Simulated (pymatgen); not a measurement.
# ZnO seen with X-rays and with neutrons

Zincite (ZnO) in the hexagonal space group P6₃mc; a = 3.249 Å and c = 5.206 Å. Both patterns were computed from this one structure by kinematic theory, for X-rays of 0.6887 Å and neutrons of 2.0775 Å (nuclear scattering alone). The axis d doesn’t depend on the wavelength, so lines of the same planes stand at the same place.

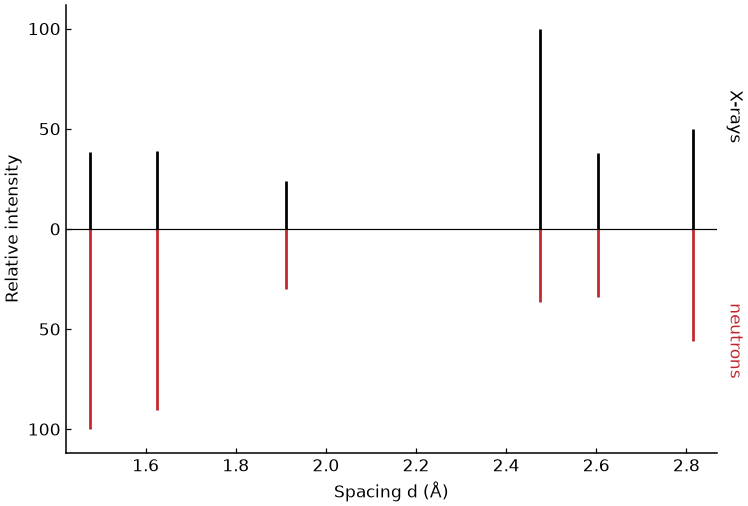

In the range that both cover, (101) (d = 2.475 Å) is the strongest line with X-rays and (103) (d = 1.477 Å) with neutrons. (103) goes from 38 % with X-rays to 100 % with neutrons. (101) goes from 100 % with X-rays to 37 % with neutrons. X-rays scatter from electrons, so Zn with 30 of them outweighs O with 8, and the atoms' scattering falls off towards small d. Neutrons scatter from nuclei, without such a fall-off, and with scattering lengths that have nothing to do with the number of electrons: 5.7 fm for Zn and 5.8 fm for O. Both patterns are scaled to their strongest line in the range shown; lines under about 0.5 % are missing.

What the underlying runs cost (pymatgen, ZnO), all on 1 thread of Arm Neoverse V2, shared host:

| run | wall time |
| --- | --- |
| X-ray powder pattern | 1.4 s |
| neutron powder pattern | 1.4 s |
